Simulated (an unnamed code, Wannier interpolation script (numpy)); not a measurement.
# CrN: cost and accuracy of the Hall conductivities

Cheaper and tighter settings are run for CrN. Which results move, and what do they cost?

Main program and level: unnamed code; PBEsol, plane waves, spinors with spin–orbit coupling; Wannier interpolation.

**1. The structure**

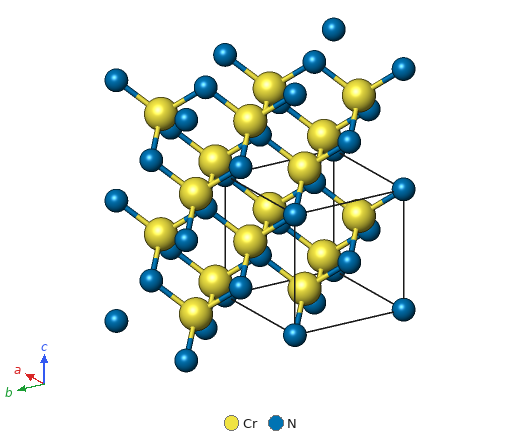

The starting structure, seen from a free direction (chromium yellow, nitrogen blue). 1×2×2 cells are drawn. This picture shows the conventional cell, with its axes. Bonds to atoms that aren't drawn are left out. Some periodic images of atoms are drawn too.

The cell is taken from the Materials Project. The cell comes from a database of computed structures and need not be a phase that has been made.

**2. Self-consistent run, the unnamed code**

Anomalous and spin Hall currents need spin–orbit coupling here, so the states are spinors from the start. The run fixes the density and the energy scale for the windows of the Wannier step. With the coupling on, the direction of the moments lowers the symmetry and decides which components may be finite. A path through the zone is solved too, as a test for the model.

Starting order: parallel moments, majority spin along (0.00, 1.00, 0.00).

The input, input.yaml:

```yaml
crystal:
  lattice:
    - [0.0, 2.19985822, 2.19985822]
    - [2.19985822, 0.0, 2.19985822]
    - [2.19985822, 2.19985822, 0.0]
  atoms:
    - { symbol: Cr, position: [0.25, 0.25, 0.25], spin: 3.0, spin_axis: [0.0, 1.0, 0.0] }
    - { symbol: "N", position: [0.0, 0.0, 0.0] }
kpoints:
  mp_grid: { grid: [7, 7, 7] }
  band_path:
    path:
      - [0.0, 0.0, 0.0]
      - [-0.5, -0.5, 0.0]
      - [-0.375, -0.375, 0.25]
      - [-0.375, 0.0, 0.375]
      - [0.0, 0.0, 0.0]
      - [0.0, 0.0, 0.5]
    npoints: 15
scf:
  occupations: { method: fermi_dirac, width: 0.05 }
  n_extra_bands: 11
  max_iter: 120
hamiltonian:
  xc: pbesol
  pseudopotentials: { kind: nc_fr }
magnetization:
  noncollinear: true
  spin_orbit: true
basis:
  ecutwfc: 900.0
output:
  write_bands: true
  eigenvalues: true
checkpoint:
  write: ck
```

Launch:

```bash
$ dft run input.yaml --threads 2 --pin off --max-ram 5120MiB --backend cpu --events-out ev --progress --plain --runs-dir out
```

Numbers of over 12 decimals in the logs are rounded to 6 here.

Output:

```text
Warning: basis.ecutwfc = 900 eV is below the records' recommended 1278.935154 eV, and the density's cutoff is lower with it unless basis.ecutrho_ratio is high enough to keep the records' density cutoff: compare with a run at a higher cutoff
scf.n_extra_bands = 11 over 19 filled bands (N_el = 19.0): the run solves 30 bands
Engine: dft, aarch64-unknown-linux-gnu
Pseudopotentials: kind: nc_fr
[...]
k-point 0: bands = [... 15 lower, 8.5250, 12.3104, 12.3104, 14.8415, 14.8416, 16.2362, 16.4426, 17.8435, ... 7 higher]
  k-point 1: bands = [... 15 lower, 8.6410, 12.2419, 12.2512, 14.7090, 14.7199, 16.5890, 17.1350, 17.6429, ... 7 higher]
  k-point 2: bands = [... 15 lower, 8.8825, 12.3001, 12.3169, 14.6678, 14.6859, 15.1880, 16.2808, 17.0486, ... 7 higher]
  k-point 57: bands = [... 15 lower, 9.7772, 11.3940, 12.5410, 12.5969, 13.4436, 14.4323, 14.5884, 15.5235, ... 7 higher]
[key lines of the parts left out:]
SCF converged after 15 iterations
Magnetization: |M| = 1.9304 μB,  M = (-0.0000, +1.9304, +0.0000) μB
Free energy (F): -2700.996375 eV
Fermi energy:    13.727799 eV
```

The job ended after 28 s (2 threads of Arm Neoverse V1, shared host; peak memory 0.42 GiB; 55 s of CPU time).

Numbers from this step:

| Quantity | Value |
| --- | --- |
| Fermi energy | 13.73 eV |
| magnetization | 1.930 μB |

The run ends ferromagnetic, in the typed pattern.

The cutoff lies under the one recommended for these potentials, to save time; total energies need not be converged at it.

**3. Overlaps and projections**

Hall sums need up to millions of k-points, far too many to solve directly. Wannier functions carry the Hamiltonian from a coarse mesh to any point. States in the frozen window are kept exactly on the mesh, and the wide outer window gives the s and p orbitals states to project on.

Trial orbitals: Cr 4s, Cr 3d, N 2s and N 2p (20 spinor functions). The windows are counted from the Fermi energy of the run before: outer to 14.7 eV above it, frozen to 2.0 eV.

input.yaml, the sections that differ from step 2:

```yaml
kpoints:
  mp_grid: { grid: [7, 7, 7] }
checkpoint:
  read: ck
  post_process_only: true
output:
  wannier:
    kmesh: [4, 4, 4]
    projections:
      - { species: Cr, l: s, shell: 4 }
      - { species: Cr, l: d, shell: 3 }
      - { species: "N", l: s, shell: 2 }
      - { species: "N", l: p, shell: 2 }
    seedname: w
    disentanglement:
      window: [-2.91, 28.38]
      frozen_window: [-2.91, 15.73]
      conv_tol: 1.0e-07
      mix: 1.0
    minimise: true
    conv_tol: 1.0e-05
    max_iter: 1500
    write_tb: true
    ahc: { kmesh: [20, 20, 20], sigma_tolerance_s_per_cm: 25.0 }
# crystal, scf, hamiltonian, magnetization, basis: as in step 2
```

Output:

```text
[...]
Crystal: 2 atoms, lattice volume = 21.292 Å³
Basis set: ecut = 900 eV, 1291 PW (Γ)
Bands: 30, of which v1, the nominal top of the filled ones, is band 19 counted from 1 (18 counted from 0)
Symmetry: 4 space group operations + 4 with time reversal
[...]
k-points: 58 of 343 (time reversal used)
Projection manifold: j_resolved (fully-relativistic pseudo-atomic orbitals)
[...]
WARN: <dir> 770 periodic images of 732 elements of H(R) lie 4.88e-4 to 1.95e-3 Å beyond their element's nearest image, near the 9.77e-4 Å window within which an element is shared among its images; whether they share it moves the interpolated H(k) by 3.1e-2 eV (Frobenius norm, root mean square over the Brillouin zone); at the model's own mesh points H(k) does not change
[key lines of the parts left out:]
Magnetization: |M| = 1.9304 μB,  M = (+0.0000, +1.9304, +0.0000) μB
Free energy (F): -2700.996375 eV
Fermi energy:    13.727799 eV
```

The job ended after 40 s (2 threads; peak memory 0.36 GiB).

This step gave:

- gauge-invariant spread: 11.91 Å²
- total spread: 13.50 Å²
- line searches of the spread: 36
- subspace iterations: 22
- mean miss of frozen states between mesh points: 0.002251 eV

The run warns that some states missed the solver's threshold; the test on the path below shows whether that reached the model.

**4. Interpolation on dense meshes**

Now the model is summed over the zone. Several meshes show the convergence; the finer ones use the symmetry of the state to skip equivalent points.

A script picks the subspace from the projections, lowers the spread by a short descent, and takes spin and orbital operators from the orthonormalised projections. Pairs of states closer than 0.02 eV are damped in the spin and orbital sums (the key broadening serves the optics alone). Meshes are rounded to multiples of the Wannier mesh, and the results are averaged over the point group, which imposes its zeros and equalities. The tops of the windows are set anew from the energies on the Wannier mesh. Vectors are given as (σ_yz, σ_zx, σ_xy). The axis is that of the majority spin, which the programs print as a positive magnetization (up less down electrons); the magnetic moment of electrons points against their spin, so papers that count along it give the other sign.

The input, berry.in:

```
seed = w
model = projections
fermi_energy = 13.72780
temperature = 300
threads = 2
electrons = 11
moments = -0.000 1.787 0.000  0.000 0.374 -0.000
meshes = 24 24 24  48 48 48  72 72 72
reduce_mesh = true
outer_window = -2.91 28.17
frozen_window = -2.91 15.73
subspace_iterations = 15
spread_steps = 150
start = atomic
broadening = 0.05
plane = -0.5 -0.0 -0.5  1 0 0  0 0 1
plane_points = 61
node_window = 0.2
node_mesh = 14
tight_binding_limit = true
bands_file = bands.tsv
path = 0 0 0  -0.5 -0.5 0  -0.375 -0.375 0.25  -0.375 0 0.375  0 0 0  -0 -0 0.5
check_window = 1.5
```

Launch:

```bash
$ python berry.py berry.in
```

Output:

```text
Wannier interpolation of Berry-phase quantities

 bands 34, functions 20, k-points 64 (4 4 4), neighbours 8
 states in the outer window: 20 to 25; frozen: 12 to 16
 subspace: Omega_I = 12.9540 A^2 after 15 iterations; least singular value of the projections 1.12e-11; spread descent 150 steps; share on the trial orbitals 0.9706
 total spread 20.7494 A^2
   n      centre (A)                     spread (A^2)
   1    0.9399    0.8209    1.3060     3.6656
   2    0.9429    0.8238    1.3053     3.6673
   3    1.0994    1.0996    1.1015     0.6562
   4    1.0993    1.0996    1.1015     0.6562
   5    1.0997    1.1017    1.1002     0.6205
   6    1.0998    1.1015    1.1002     0.6201
[...]
sums are averaged over 8 operations of the point group (4 with time reversal)
 Fermi level of the model for 11 electrons at 300 K: 13.8398 eV (+112 meV from the typed one)

 bands on the path within 1.5 eV of the Fermi level: miss against the run's own, r.m.s. 110.1 meV, largest 925 meV (662 levels)
 model ready after 9 s

 anomalous Hall conductivity at the Fermi level (S/cm)
   mesh            T = 0: yz          zx          xy    |  T: yz          zx          xy       seconds   points summed
   24   24   24          0.0       -49.8         0.0  |         0.0       -69.2         0.0       5.7     13824
   48   48   48          0.0       -86.0         0.0  |         0.0       -86.6         0.0       7.0     16768
   72   72   72          0.0       -63.4         0.0  |         0.0      -132.5         0.0      21.9     52736
 mesh 24 24 24: spin Hall z:xy x:yz y:zx    -364.0    -345.2       8.2; orbital    1271.1    1227.2    1281.2; Nernst   0.000   0.208   0.000
 mesh 48 48 48: spin Hall z:xy x:yz y:zx    -284.2    -392.5       3.8; orbital    1242.5    1250.5    1212.7; Nernst   0.000  -0.348   0.000
 mesh 72 72 72: spin Hall z:xy x:yz y:zx    -238.4    -435.5       6.4; orbital    1241.8    1248.3    1218.1; Nernst   0.000  -0.225   0.000
 without the off-diagonal position elements, mesh 48 48 48, at T:         0.0       -82.7         0.0
 largest part removed by the averaging on the shifted mesh 24 24 24 (noise of model and mesh): ahc 134, shc 189, ohc 92

 at the Fermi level, T = 300 K: states below 11.000, density of states 1.143 /eV a cell
 anomalous Nernst conductivity yz zx xy (A/(m K)):     0.000    -0.225     0.000
 plasma energies xx yy zz (eV):    5.871    6.240    5.871
 spin moment of the model (muB):    0.000    1.998    0.000
 orbital moment about the atoms (muB):   0.0000  -0.0245   0.0000
 spin Hall conductivity ((hbar/e) S/cm); rows current, columns field
   x         0.0        0.0        0.0
             0.0        0.0     -435.5
             0.0      238.4        0.0
   y         0.0        0.0       -6.4
             0.0        0.0        0.0
             6.4        0.0        0.0
   z         0.0     -238.4        0.0
           435.5        0.0        0.0
             0.0        0.0        0.0
 orbital (atom-centred) Hall conductivity ((hbar/e) S/cm); rows current, columns field
   x         0.0        0.0        0.0
             0.0        0.0     1248.3
             0.0    -1241.8        0.0
   y         0.0        0.0    -1218.1
             0.0        0.0        0.0
          1218.1        0.0        0.0
   z         0.0     1241.8        0.0
         -1248.3        0.0        0.0
             0.0        0.0        0.0
 Berry curvature dipole D_ab:   0.4491   0.0000   0.0000   0.0000   0.0000   0.0000   0.0000   0.0000  -0.4491

[...]
curvature map on 61 x 61 points: largest |Omega| x y z (A^2)       52.4       46.6       72.1

 touching points of neighbouring bands within 0.2 eV: 5 found (3 s; the search isn't exhaustive)
    k (fractional)              lower band  E-EF (eV)  Chern number
  -0.4124  -0.1974   0.0866       11      -0.077 line or unresolved
  -0.0506  -0.2858   0.2338       11       0.149 line or unresolved
   0.2303  -0.1357  -0.2548       11       0.121 line or unresolved
  -0.2339   0.2912   0.0619       11       0.128 line or unresolved
   0.3740   0.2583  -0.3854       11      -0.049 line or unresolved

 done after 52 s
```

It took 52 s on 2 threads; peak memory 0.14 GiB; 94 s of CPU time.

The model misses the run's bands near the Fermi energy by more than 50 meV r.m.s. or 400 meV, so its sums are not taken as properties.

This step gave:

| Quantity | Value |
| --- | --- |
| least singular value of the projections | 1.12e-11 |
| miss along the path near the Fermi energy, r.m.s. | 0.1101 eV |
| miss along the path near the Fermi energy, largest | 0.9248 eV |

**5. The state with spin–orbit coupling, the unnamed code**

The chain is run anew with the cutoff, the self-consistent mesh, the Wannier mesh and the top of the frozen window raised together, so their effects aren't told apart.

Starting order: parallel moments, majority spin along (0.00, 1.00, 0.00).

input.yaml, the sections that differ from step 3:

```yaml
kpoints:
  mp_grid: { grid: [8, 8, 8] }
  band_path:
    path:
      - [0.0, 0.0, 0.0]
      - [-0.5, -0.5, 0.0]
      - [-0.375, -0.375, 0.25]
      - [-0.375, 0.0, 0.375]
      - [0.0, 0.0, 0.0]
      - [0.0, 0.0, 0.5]
    npoints: 15
basis:
  ecutwfc: 1020.0
output:
  write_bands: true
  eigenvalues: true
checkpoint:
  write: ck
# crystal, scf, hamiltonian, magnetization: as in step 3
```

Launch:

```bash
$ dft run input.yaml --threads 2 --pin off --max-ram 5120MiB --backend cpu --events-out ev --progress --plain --runs-dir out
```

Output:

```text
[...]
Crystal: 2 atoms, lattice volume = 21.292 Å³
Basis set: ecut = 1020 eV, 1591 PW (Γ)
Bands: 30, of which v1, the nominal top of the filled ones, is band 19 counted from 1 (18 counted from 0)
Symmetry: 4 space group operations + 4 with time reversal
[...]
k-points: 87 of 512 (time reversal used)
[...]
k-point 0: bands = [... 15 lower, 8.5373, 12.2922, 12.2923, 14.8346, 14.8346, 16.2269, 16.4517, 17.8123, ... 7 higher]
  k-point 1: bands = [... 15 lower, 8.6315, 12.2469, 12.2552, 14.7389, 14.7487, 16.5954, 17.0401, 17.6168, ... 7 higher]
  k-point 2: bands = [... 15 lower, 8.8395, 12.2522, 12.2674, 14.6549, 14.6714, 15.6119, 16.6763, 17.2159, ... 7 higher]
  k-point 86: bands = [... 15 lower, 9.8995, 11.3091, 12.3909, 12.4783, 13.2809, 14.2743, 14.4730, 15.4632, ... 7 higher]
[key lines of the parts left out:]
SCF converged after 15 iterations
Magnetization: |M| = 1.9668 μB,  M = (-0.0000, +1.9668, +0.0000) μB
Free energy (F): -2701.239725 eV
Fermi energy:    13.750539 eV
```

Run time: 46 s. Hardware: 2 threads; peak memory 0.54 GiB.

This step gave:

```yaml
fermi_energy: 13.75 eV
magnetization: 1.967 μB
```

The run ends ferromagnetic, in the typed pattern.

Against the run before, the free energy moves by -122 meV an atom.

**6. Wannier functions**

The Wannier step is made anew for this run.

Trial orbitals: Cr 4s, Cr 3d, N 2s and N 2p (20 spinor functions). The windows are counted from the Fermi energy of the run before: outer to 14.6 eV above it, frozen to 3.0 eV.

input.yaml, the sections that differ from step 5:

```yaml
kpoints:
  mp_grid: { grid: [8, 8, 8] }
checkpoint:
  read: ck
  post_process_only: true
output:
  wannier:
    kmesh: [5, 5, 5]
    projections:
      - { species: Cr, l: s, shell: 4 }
      - { species: Cr, l: d, shell: 3 }
      - { species: "N", l: s, shell: 2 }
      - { species: "N", l: p, shell: 2 }
    seedname: w
    disentanglement:
      window: [-2.91, 28.38]
      frozen_window: [-2.91, 16.75]
      conv_tol: 1.0e-07
      mix: 1.0
    minimise: true
    conv_tol: 1.0e-05
    max_iter: 1500
    write_tb: true
    ahc: { kmesh: [20, 20, 20], sigma_tolerance_s_per_cm: 25.0 }
# crystal, scf, hamiltonian, magnetization, basis: as in step 5
```

Output:

```text
[...]
Crystal: 2 atoms, lattice volume = 21.292 Å³
Basis set: ecut = 1020 eV, 1591 PW (Γ)
Bands: 30, of which v1, the nominal top of the filled ones, is band 19 counted from 1 (18 counted from 0)
Symmetry: 4 space group operations + 4 with time reversal
[...]
k-points: 87 of 512 (time reversal used)
Projection manifold: j_resolved (fully-relativistic pseudo-atomic orbitals)
[...]
k-point 0: bands = [... 15 lower, 8.5373, 12.2922, 12.2923, 14.8346, 14.8346, 16.2269, 16.4517, 17.8123, ... 7 higher]
  k-point 1: bands = [... 15 lower, 8.6315, 12.2469, 12.2552, 14.7389, 14.7487, 16.5954, 17.0401, 17.6168, ... 7 higher]
  k-point 2: bands = [... 15 lower, 8.8395, 12.2522, 12.2674, 14.6549, 14.6714, 15.6119, 16.6763, 17.2159, ... 7 higher]
  k-point 86: bands = [... 15 lower, 9.8995, 11.3091, 12.3909, 12.4783, 13.2809, 14.2743, 14.4730, 15.4632, ... 7 higher]
[...]
[key lines of the parts left out:]
Magnetization: |M| = 1.9668 μB,  M = (+0.0000, +1.9668, +0.0000) μB
Free energy (F): -2701.239725 eV
Fermi energy:    13.750539 eV
```

The job ended after 1.8 min (2 threads; peak memory 0.55 GiB; 3.5 min of CPU time).

This step gave:

- gauge-invariant spread: 12.77 Å²
- total spread: 14.50 Å²
- line searches of the spread: 79
- subspace iterations: 234
- mean miss of frozen states between mesh points: 0.001210 eV

The run warns that some states missed the solver's threshold; the test on the path below shows whether that reached the model.

(Part 1 of 2 ends here.)

[Logs and program files are shortened in this print: banners, set-up blocks, solver, clock and traceback lines can be left out without a mark of their own.]

[Logs are printed without paths, hosts, clocks, repeated set-up lines and the standing remarks that a program may print on its own settings, such as how far it seeks lower states.]

[Hosts, paths, dates, database ids (printed as entryN), source tags and the programs' standing remarks are cut or masked in the printed files.]

[Where a cell is said to come from a database of computed structures, the database is the Materials Project.]

[Lattice constants of own cells that a recipe calls measured were typed without a cited source.]
